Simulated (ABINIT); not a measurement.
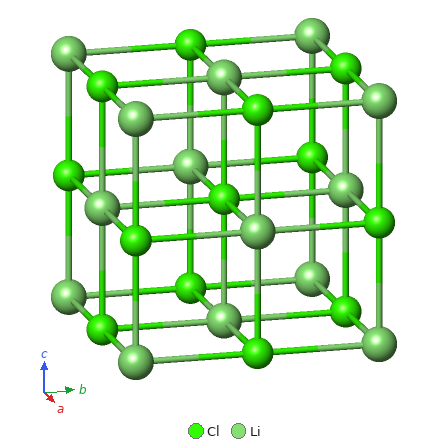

System: LiCl, space group Fm-3m (No. 225). The picture shows the conventional cell.

Starting cell:
```
Cl Li
1.0
     0.00000    2.56477    2.56477
     2.56477    0.00000    2.56477
     2.56477    2.56477    0.00000
Cl Li
1 1
Direct
  0.50000 0.50000 0.50000
  0.00000 0.00000 0.00000
```

Computed with ABINIT 10.8.3: plane-wave DFT, no spin polarisation; energies at scaled volumes of the given cell, shape and fractions fixed, counted from the fit's minimum, third-order Birch-Murnaghan fit. Level: PBEsol.

```json
{"setting": "k mesh", "value": "9×9×9"}
{"setting": "occupations", "value": "Fermi–Dirac"}
{"setting": "smearing width", "value": "0.05 eV"}
{"setting": "potentials", "value": "JTH PAW PBE v2.0"}
{"setting": "wave cutoff", "value": "843.6 eV"}
{"setting": "program settings", "value": "ecut fine grid 1442.2 eV"}
```

What does the calculation give for the energy against volume? The volume takes the values 15.86, 16.20, 16.53, 16.87, 17.21, 17.55, 17.88 Å³/atom.

A third-order Birch–Murnaghan fit gives V0 = 16.31 Å³/atom, B0 = 35.3 GPa and B′ = 3.5. The energy is 1.42 meV/atom at volume 15.86 Å³/atom and 14.52 meV/atom at 17.88 Å³/atom; the lowest computed point is at volume 16.20 Å³/atom (0.10 meV/atom).

| volume (Å³/atom) | energy (meV/atom) |
| --- | --- |
| 15.86 | 1.42 |
| 16.20 | 0.10 |
| 16.53 | 0.34 |
| 16.87 | 2.00 |
| 17.21 | 5.03 |
| 17.55 | 9.26 |
| 17.88 | 14.52 |

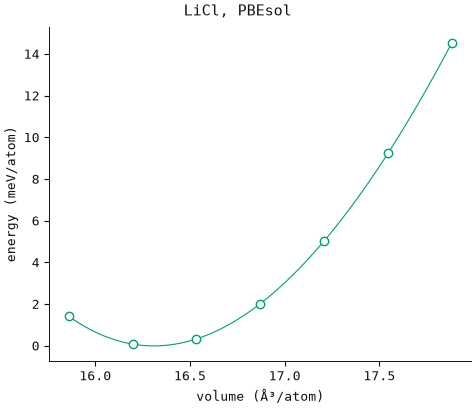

Keep in mind: pressures at fixed basis lie under the slope of the energies.

Time and hardware: the PBEsol equation of state behind this (2 atoms in its input) took 2 min (wall time) on one thread of Arm Neoverse V1. The command was `abinit run.abi > log 2>&1`. The host was shared with other jobs.
